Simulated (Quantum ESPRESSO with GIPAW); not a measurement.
# Parts of the ¹⁷O shielding in SiO₂

SiO₂ in the orthorhombic space group Cmce. The magnetic shielding tensors come from a GIPAW calculation (PBEsol, Quantum ESPRESSO), after the atoms had been relaxed in the given cell. The method adds up four parts: the currents of the core electrons, of the valence electrons as smooth waves, and two corrections for what these waves miss close to the nucleus, one diamagnetic and one paramagnetic.

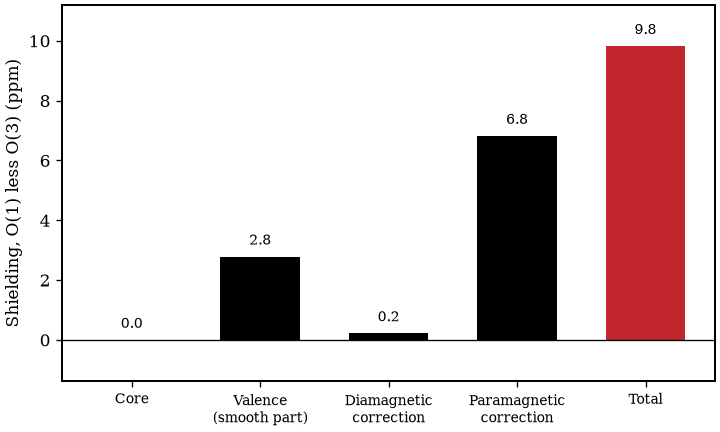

| site | neighbours | core | valence | diamagnetic corr. | paramagnetic corr. | shielding (ppm) |
| --- | --- | --- | --- | --- | --- | --- |
| O(3) | the bridge Si–O–Si (angle 146°) | 270.5 | 61.7 | 18.5 | −139.3 | 211.5 |
| O(2) | the bridge Si–O–Si (angle 172°) | 270.5 | 63.6 | 18.7 | −134.7 | 218.1 |
| O(4) | the bridge Si–O–Si (angle 165°) | 270.5 | 64.1 | 18.7 | −133.6 | 219.8 |
| O(1) | the bridge Si–O–Si (angle 180°) | 270.5 | 64.5 | 18.8 | −132.5 | 221.3 |

O(1) is shielded by 9.8 ppm more than O(3). Most of this, 6.8 ppm, comes from the paramagnetic correction. The core, though it shields strongly, is taken from the free atom and drops out of the difference. The paramagnetic part depends on how easily the field mixes filled with empty states around the atom, which is where neighbours and bonds tell. SiO₂ normally takes another structure (P3₁21).

Wall times in the study that this comes from, which may hold more runs than are used here (PBEsol, SiO2, 24 atoms, k-mesh 2×2×2, cutoff 55 Ry), all on 8 MPI ranks of Arm Neoverse V1, shared host:

| program | run | wall time |
| --- | --- | --- |
| Quantum ESPRESSO's pw.x | SCF | 1.9 min |
| Quantum ESPRESSO's gipaw.x | NMR shieldings | 16 min |

Each time is that of one step. Some steps read the files of earlier runs, which need not all be listed here.

[This study's Quantum ESPRESSO runs used a patched development version (8.0dev).]
